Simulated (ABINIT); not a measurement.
**Tellurium (P3_121, 3 atoms a cell): G0W0 in ABINIT against the exchange cutoff**

Wanted: the cheapest exchange cutoff that holds the gap of Tellurium (P3_121, 3 atoms a cell).

Program: ABINIT 10.8.3. Level of theory: PBE and many-body steps on it, plane waves. Results are calculated unless marked as measured.

The database entry behind the starting cell differs from later determinations by our own check (inner coordinate of an old entry), so it need not match the best structure at ambient conditions.

## Step 1: Starting point

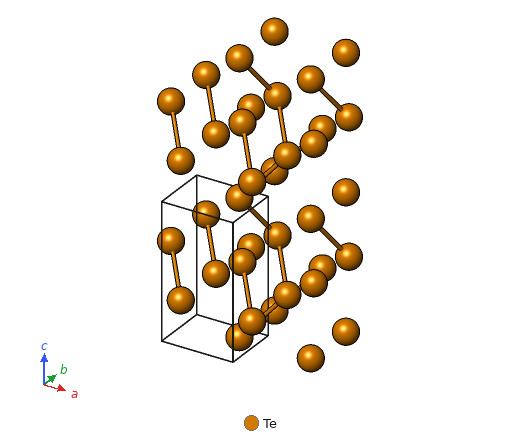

Start, viewed slightly off an axis; tellurium orange. 2×2×2 cells are drawn. Bonds to atoms that aren't drawn are left out. Some periodic images of atoms are drawn too.

Structure file:

```cif
data_structure
_symmetry_space_group_name_H-M 'P3_121'
_symmetry_Int_Tables_number 152
_cell_length_a 4.4540
_cell_length_b 4.4540
_cell_length_c 5.9240
_cell_angle_alpha 90.000
_cell_angle_beta 90.000
_cell_angle_gamma 120.000
_cell_volume 101.78
loop_
_atom_site_label
_atom_site_type_symbol
_atom_site_symmetry_multiplicity
_atom_site_Wyckoff_symbol
_atom_site_fract_x
_atom_site_fract_y
_atom_site_fract_z
_atom_site_occupancy
Te1 Te 3 a 0.26900 0.00000 0.33333 1
```

The cell and positions come from the Crystallography Open Database and are kept as given unless a step says otherwise. Spin-orbit coupling is left out unless a step names it.

## Step 2: Screening, 3×3×2 mesh, 100 bands, screening to 130.6 eV

This step: ABINIT 10.8.3; RPA screening on PBE, plane waves, norm-conserving pseudopotentials.

The RPA dielectric matrix is built and inverted for each q.

run.abi

```
acell 3*1.0 Angstrom
rprim 
  4.454000000025 -0.000000000006 0.000000000000
  -2.227000000008 3.857277148481 0.000000000000
  0.000000000000 0.000000000000 5.924000000000
ntypat 1
znucl 52
natom 3
typat 1 1 1
xred 
  0.269000000000 0.000000000000 0.333333333333
  0.000000000000 0.269000000000 0.666666666667
  0.731000000000 0.731000000000 -0.000000000000
pp_dirpath "pseudos"
pseudos "Te.upf"
ecut 34
ngkpt 3 3 2
nshiftk 1
shiftk 0 0 0
kptopt 1
chksymbreak 0
istwfk *1
occopt 1
irdwfk 1
optdriver 3
nband 100
ecuteps 4.8
inclvkb 2
awtr 1
symchi 1
indata_prefix "in"
outdata_prefix "out"
tmpdata_prefix "tmp"
```

Started as:

```console
OMP_NUM_THREADS=1 mpirun -n 4 abinit run.abi > log
```

Log:

```text
.Version 10.8.3 of ABINIT. v10.8.2 released Aug 2026.

 Symmetries : space group P3_1 2 1 (#152); Bravais hP (primitive hexag.)
[... echo of the input left out ...]
== DATASET  1 ==================================================================
-   mpi_nproc: 4, omp_nthreads: 1 (-1 if OMP is not activated)

--- !DatasetInfo
iteration_state: {dtset: 1, }
dimensions: {natom: 3, nkpt: 6, mband: 100, nsppol: 1, nspinor: 1, nspden: 1, mpw: 6557, }
cutoff_energies: {ecut:  34.0, pawecutdg:  -1.0, }
electrons: {nelect:   4.80000000E+01, charge:   0.00000000E+00, occopt:   1.00000000E+00, tsmear:   1.00000000E-02, }

 SCREENING: Calculation of the susceptibility and dielectric matrices

 Based on a program developped by R.W. Godby, V. Olevano, G. Onida, and L. Reining.
 Incorporated in ABINIT by V. Olevano, G.-M. Rignanese, and M. Torrent.
.Using double precision arithmetic ; gwpc =  8

[... cell and pseudopotentials left out ...]
--------------------------------------------------------------------------------

 ==== K-mesh for the wavefunctions ====
 Number of points in the irreducible wedge :     6
[... list of points left out ...]
 Together with  6 symmetry operations and time-reversal symmetry
 yields    18 points in the full Brillouin Zone.

 ==== Q-mesh for the screening function ====
 Number of points in the irreducible wedge :     6
[... list of points left out ...]
 Together with  6 symmetry operations and time-reversal symmetry
 yields    18 points in the full Brillouin Zone.

 setmesh: FFT mesh size selected  =    27x   27x   45
          total number of points  =        32805

 vcoul_init : cutoff-mode = AUXILIARY_FUNCTION
 q-points for optical limit:   1
     1)      0.000010    0.000020    0.000030

- screening: taking advantage of time-reversal symmetry
- Maximum band index for partially occupied states nbvw = 24
- Remaining bands to be divided among processors   nbcw = 76
- Number of bands treated by each node ~19

 Number of electrons calculated from density =   48.0000; Expected =   48.0000
 average of density, n =  0.069887
 r_s =    1.5060
 omega_plasma =   25.5009 [eV]

 calculating chi0 at frequencies [eV] :
  1    0.000000E+00    0.000000E+00
  2    0.000000E+00    2.550086E+01

--------------------------------------------------------------------------------
  q-point number  1        q = ( 0.000000, 0.000000, 0.000000) [r.l.u.]
--------------------------------------------------------------------------------
[... chi0 elements left out ...]
 For q-point:  0.000010 0.000020 0.000030
  dielectric constant =   1.64845E+03
  dielectric constant without local fields =   2.09898E+03

  Average fulfillment of the sum rule on Im[epsilon] for q-point    1 :     54.47  [%]
[... wings left out ...]
  q-point number  2        q = ( 0.333333, 0.000000, 0.000000) [r.l.u.]
--------------------------------------------------------------------------------
[... chi0 elements left out ...]
  Average fulfillment of the sum rule on Im[epsilon] for q-point    2 :     62.31  [%]

 [... 4 further q-points ...]
```

Elapsed: 31 s, on 4 MPI ranks of Arm Neoverse V1, shared host; peak memory 0.91 GiB; 2.1 min of CPU time.

This step gave:

```yaml
eps_infinity_with_local_fields_on_this_mesh_along_the_program_s_q_direction: 1648
the_same_without_local_fields: 2099
plasma_frequency: 25.50 eV
plane_waves_in_the_screening_matrix: 329
```

Local fields lower ε∞ by 21 %. The value itself is an artefact of the mesh, where one narrow direct gap carries too much weight.

## Step 3: 3.4 Ha

This step: G0W0 on PBE, plane waves, norm-conserving pseudopotentials.

run.abi: that of step 2 with these lines changed.

```diff
@@ -24,8 +24,17 @@
 irdwfk 1
-optdriver 3
+optdriver 4
 nband 100
+gwcalctyp 0
+ecutsigx 3.4
+symsigma 1
+nkptgw 2
+kptgw 
+  0.3333333333 0.3333333333 0.5000000000
+  0.0000000000 0.0000000000 0.0000000000
+bdgw 
+  23 27
+  22 26
 ecuteps 4.8
-inclvkb 2
-awtr 1
-symchi 1
+irdscr 1
+ppmodel 1
 indata_prefix "in"
```

Log:

```text
.Version 10.8.3 of ABINIT. v10.8.2 released Aug 2026.

 Symmetries : space group P3_1 2 1 (#152); Bravais hP (primitive hexag.)
[... echo of the input left out ...]
== DATASET  1 ==================================================================
-   mpi_nproc: 4, omp_nthreads: 1 (-1 if OMP is not activated)

--- !DatasetInfo
iteration_state: {dtset: 1, }
dimensions: {natom: 3, nkpt: 6, mband: 100, nsppol: 1, nspinor: 1, nspden: 1, mpw: 6557, }
cutoff_energies: {ecut:  34.0, pawecutdg:  -1.0, }
electrons: {nelect:   4.80000000E+01, charge:   0.00000000E+00, occopt:   1.00000000E+00, tsmear:   1.00000000E-02, }

 SIGMA: Calculation of the GW corrections

 Based on a program developped by R.W. Godby, V. Olevano, G. Onida, and L. Reining.
 Incorporated in ABINIT by V. Olevano, G.-M. Rignanese, and M. Torrent.
.Using double precision arithmetic ; gwpc =  8

[... cell and pseudopotentials left out ...]
--------------------------------------------------------------------------------

 ==== K-mesh for the wavefunctions ====
 Number of points in the irreducible wedge :     6
[... list of points left out ...]
 Together with  6 symmetry operations and time-reversal symmetry
 yields    18 points in the full Brillouin Zone.

 ==== Q-mesh for screening function ====
 Number of points in the irreducible wedge :     6
[... list of points left out ...]
 Together with  6 symmetry operations and time-reversal symmetry
 yields    18 points in the full Brillouin Zone.

 vcoul_init : cutoff-mode = AUXILIARY_FUNCTION
 q-points for optical limit:   1
     1)      0.000010    0.000020    0.000030
 setmesh: FFT mesh size selected  =    27x   27x   45
          total number of points  =        32805

 Number of electrons calculated from density =   48.0000; Expected =   48.0000
 average of density, n =  0.069887
 r_s =    1.5060
 omega_plasma =   25.5009 [eV]

 === KS Band Gaps ===
  >>>> For spin  1
   Minimum direct gap =   0.1738 [eV], located at k-point      :   0.3333  0.3333  0.5000
   Fundamental gap    =   0.1738 [eV], Top of valence bands at :   0.3333  0.3333  0.5000
                                       Bottom of conduction at :   0.3333  0.3333  0.5000
 SIGMA fundamental parameters:
 PLASMON POLE MODEL  1
 number of plane-waves for SigmaX                  213
 number of plane-waves for SigmaC and W            213
 number of plane-waves for wavefunctions          6557
 number of bands                                   100
 number of independent spin polarizations            1
 number of spinorial components                      1
 number of k-points in IBZ                           6
 number of q-points in IBZ                           6
 number of symmetry operations                       6
 number of k-points in BZ                           18
 number of q-points in BZ                           18
 number of frequencies for dSigma/dE                 9
 frequency step for dSigma/dE [eV]                0.25
 number of omega for Sigma on real axis              0
 max omega for Sigma on real axis  [eV]           0.00
 zcut for avoiding poles [eV]                     0.10

 EPSILON^-1 parameters (SCR file):
 dimension of the eps^-1 matrix on file            329
 dimension of the eps^-1 matrix used               213
 number of plane-waves for wavefunctions          6557
 number of bands                                   100
 number of q-points in IBZ                           6
 number of frequencies                               2
 number of real frequencies                          1
 number of imag frequencies                          1

 matrix elements of self-energy operator (all in [eV])

 Perturbative Calculation

--- !SelfEnergy_ee
iteration_state: {dtset: 1, }
kpoint     : [   0.333,    0.333,    0.500, ]
spin       : 1
KS_gap     :    0.174
QP_gap     :    0.519
Delta_QP_KS:    0.345
data: !SigmaeeData |
     Band     E0 <VxcDFT>   SigX SigC(E0)      Z dSigC/dE  Sig(E)    E-E0       E
       23   4.683 -12.381 -13.850   1.507   0.785  -0.274 -12.352   0.029   4.713
       24   4.683 -12.381 -13.850   1.507   0.785  -0.274 -12.352   0.029   4.713
       25   4.857 -11.885  -8.665  -2.744   0.787  -0.270 -11.510   0.374   5.231
       26   6.003 -11.851  -8.572  -2.936   0.786  -0.272 -11.581   0.270   6.274
       27   6.003 -11.851  -8.572  -2.936   0.786  -0.272 -11.581   0.270   6.274

--- !SelfEnergy_ee
iteration_state: {dtset: 1, }
kpoint     : [   0.000,    0.000,    0.000, ]
spin       : 1
KS_gap     :    1.861
QP_gap     :    2.269
Delta_QP_KS:    0.408
data: !SigmaeeData |
     Band     E0 <VxcDFT>   SigX SigC(E0)      Z dSigC/dE  Sig(E)    E-E0       E
       22   3.007 -11.477 -13.804   2.191   0.775  -0.290 -11.582  -0.105   2.902
       23   3.007 -11.477 -13.804   2.191   0.775  -0.290 -11.582  -0.105   2.902
       24   3.836 -11.708 -13.996   2.078   0.779  -0.284 -11.872  -0.164   3.672
       25   5.696 -12.128  -9.021  -2.794   0.782  -0.279 -11.883   0.244   5.940
       26   5.696 -12.128  -9.021  -2.794   0.782  -0.279 -11.883   0.244   5.940

== END DATASET(S) ==============================================================
================================================================================

 -outvars: echo values of variables after computation  --------
           etotal      0.0000000000E+00
            nband         100
             nkpt           6
          spgroup         152
 [... the other variables as echoed above ...]

 Calculation completed.
```

Wall time 6.6 s (4 MPI ranks); peak memory 0.74 GiB; 26 s of CPU time.

This step gave:

```
G0W0 gap on the points computed              : 0.5180 eV
starting gap on the mesh                     : 0.1739 eV
k of the valence top                         : 0.3333, 0.3333, 0.5
k of the conduction bottom                   : 0.3333, 0.3333, 0.5
Z at the valence top                         : 0.785
Z at the conduction bottom                   : 0.787
least direct G0W0 gap on the computed points : 0.5180 eV
```

## Step 4: 6.8 Ha

run.abi: that of step 3 with these lines changed.

```diff
@@ -27,3 +27,3 @@
 gwcalctyp 0
-ecutsigx 3.4
+ecutsigx 6.8
 symsigma 1
```

Log:

```text
.Version 10.8.3 of ABINIT. v10.8.2 released Aug 2026.

 Symmetries : space group P3_1 2 1 (#152); Bravais hP (primitive hexag.)
[... echo of the input left out ...]
== DATASET  1 ==================================================================
-   mpi_nproc: 4, omp_nthreads: 1 (-1 if OMP is not activated)

--- !DatasetInfo
iteration_state: {dtset: 1, }
dimensions: {natom: 3, nkpt: 6, mband: 100, nsppol: 1, nspinor: 1, nspden: 1, mpw: 6557, }
cutoff_energies: {ecut:  34.0, pawecutdg:  -1.0, }
electrons: {nelect:   4.80000000E+01, charge:   0.00000000E+00, occopt:   1.00000000E+00, tsmear:   1.00000000E-02, }

 SIGMA: Calculation of the GW corrections

 Based on a program developped by R.W. Godby, V. Olevano, G. Onida, and L. Reining.
 Incorporated in ABINIT by V. Olevano, G.-M. Rignanese, and M. Torrent.
.Using double precision arithmetic ; gwpc =  8

[... cell and pseudopotentials left out ...]
--------------------------------------------------------------------------------

 ==== K-mesh for the wavefunctions ====
 Number of points in the irreducible wedge :     6
[... list of points left out ...]
 Together with  6 symmetry operations and time-reversal symmetry
 yields    18 points in the full Brillouin Zone.

 ==== Q-mesh for screening function ====
 Number of points in the irreducible wedge :     6
[... list of points left out ...]
 Together with  6 symmetry operations and time-reversal symmetry
 yields    18 points in the full Brillouin Zone.

 vcoul_init : cutoff-mode = AUXILIARY_FUNCTION
 q-points for optical limit:   1
     1)      0.000010    0.000020    0.000030
 setmesh: FFT mesh size selected  =    27x   27x   45
          total number of points  =        32805

 Number of electrons calculated from density =   48.0000; Expected =   48.0000
[...]
number of omega for Sigma on real axis              0
 max omega for Sigma on real axis  [eV]           0.00
 zcut for avoiding poles [eV]                     0.10

 EPSILON^-1 parameters (SCR file):
 dimension of the eps^-1 matrix on file            329
 dimension of the eps^-1 matrix used               329
 number of plane-waves for wavefunctions          6557
 number of bands                                   100
 number of q-points in IBZ                           6
 number of frequencies                               2
 number of real frequencies                          1
 number of imag frequencies                          1

 matrix elements of self-energy operator (all in [eV])

 Perturbative Calculation

--- !SelfEnergy_ee
iteration_state: {dtset: 1, }
kpoint     : [   0.333,    0.333,    0.500, ]
spin       : 1
KS_gap     :    0.174
QP_gap     :    0.483
Delta_QP_KS:    0.309
data: !SigmaeeData |
     Band     E0 <VxcDFT>   SigX SigC(E0)      Z dSigC/dE  Sig(E)    E-E0       E
       23   4.683 -12.381 -14.273   1.496   0.784  -0.275 -12.692  -0.311   4.372
       24   4.683 -12.381 -14.273   1.496   0.784  -0.275 -12.692  -0.311   4.372
       25   4.857 -11.885  -9.135  -2.752   0.787  -0.271 -11.887  -0.002   4.855
[...]
--- !SelfEnergy_ee
iteration_state: {dtset: 1, }
kpoint     : [   0.000,    0.000,    0.000, ]
spin       : 1
KS_gap     :    1.861
QP_gap     :    2.196
Delta_QP_KS:    0.335
data: !SigmaeeData |
     Band     E0 <VxcDFT>   SigX SigC(E0)      Z dSigC/dE  Sig(E)    E-E0       E
[...]
25   5.696 -12.128  -9.417  -2.805   0.782  -0.279 -12.201  -0.074   5.622
       26   5.696 -12.128  -9.417  -2.805   0.782  -0.279 -12.201  -0.074   5.622

== END DATASET(S) ==============================================================
================================================================================

 -outvars: echo values of variables after computation  --------
           etotal      0.0000000000E+00
            nband         100
             nkpt           6
          spgroup         152
 [... the other variables as echoed above ...]

 Calculation completed.
```

Run time: 12 s. Hardware: 4 MPI ranks; peak memory 0.83 GiB; 46 s of CPU time.

This step gave:

- G0W0 gap on the points computed: 0.4830 eV
- starting gap on the mesh: 0.1739 eV
- k of the valence top: 0.3333, 0.3333, 0.5
- k of the conduction bottom: 0.3333, 0.3333, 0.5
- Z at the valence top: 0.784
- Z at the conduction bottom: 0.787
- least direct G0W0 gap on the computed points: 0.4830 eV

## Step 5: 13.6 Ha

The self-energy is evaluated for the states that the input lists, and the levels follow from it, in one-shot runs by the linearised quasiparticle equation.

run.abi: that of step 4 with these lines changed.

```diff
@@ -27,3 +27,3 @@
 gwcalctyp 0
-ecutsigx 6.8
+ecutsigx 13.6
 symsigma 1
```

Log:

```text
.Version 10.8.3 of ABINIT. v10.8.2 released Aug 2026.

 Symmetries : space group P3_1 2 1 (#152); Bravais hP (primitive hexag.)
[... echo of the input left out ...]
== DATASET  1 ==================================================================
-   mpi_nproc: 4, omp_nthreads: 1 (-1 if OMP is not activated)

--- !DatasetInfo
iteration_state: {dtset: 1, }
dimensions: {natom: 3, nkpt: 6, mband: 100, nsppol: 1, nspinor: 1, nspden: 1, mpw: 6557, }
cutoff_energies: {ecut:  34.0, pawecutdg:  -1.0, }
[...]
Band     E0 <VxcDFT>   SigX SigC(E0)      Z dSigC/dE  Sig(E)    E-E0       E
[...]
25   5.696 -12.128  -9.561  -2.805   0.782  -0.279 -12.314  -0.186   5.510
       26   5.696 -12.128  -9.561  -2.805   0.782  -0.279 -12.314  -0.186   5.510

== END DATASET(S) ==============================================================
================================================================================

 -outvars: echo values of variables after computation  --------
           etotal      0.0000000000E+00
            nband         100
             nkpt           6
          spgroup         152
 [... the other variables as echoed above ...]

 Calculation completed.
```

Elapsed: 12 s, on 4 MPI ranks; peak memory 0.83 GiB.

This step gave:

```yaml
g0w0_gap_on_the_points_computed: 0.4790 eV
starting_gap_on_the_mesh: 0.1739 eV
k_of_the_valence_top: 0.3333, 0.3333, 0.5
k_of_the_conduction_bottom: 0.3333, 0.3333, 0.5
least_direct_g0w0_gap_on_the_computed_points: 0.4790 eV
```

The gap on the mesh goes from 0.17 eV to 0.48 eV, a correction of +0.31 eV.

(Part 1 of 2 ends here.)

[Paths, hosts, dates, memory and timing lines, banners, echoed tables and standing remarks are left out of the program output.]

[Logs are printed without paths, hosts, clocks, repeated set-up lines and the standing remarks that a program may print on its own settings, such as how far it seeks lower states.]

[Runs of the session that timed out or met a known fault of the program may be left out.]

[Hosts, paths, dates, database ids (printed as entryN), source tags and the programs' standing remarks are cut or masked in the printed files.]

[G0W0 gaps are taken among the corrected bands and points alone; a level outside them can change the order at an edge.]

[Where the unnamed code stands beside ABINIT at settings called matched, ABINIT's density can come from a denser mesh and the files from another edition; pairs whose starting gaps differed by over 0.03 eV were left out, so agreement reads better than it is.]
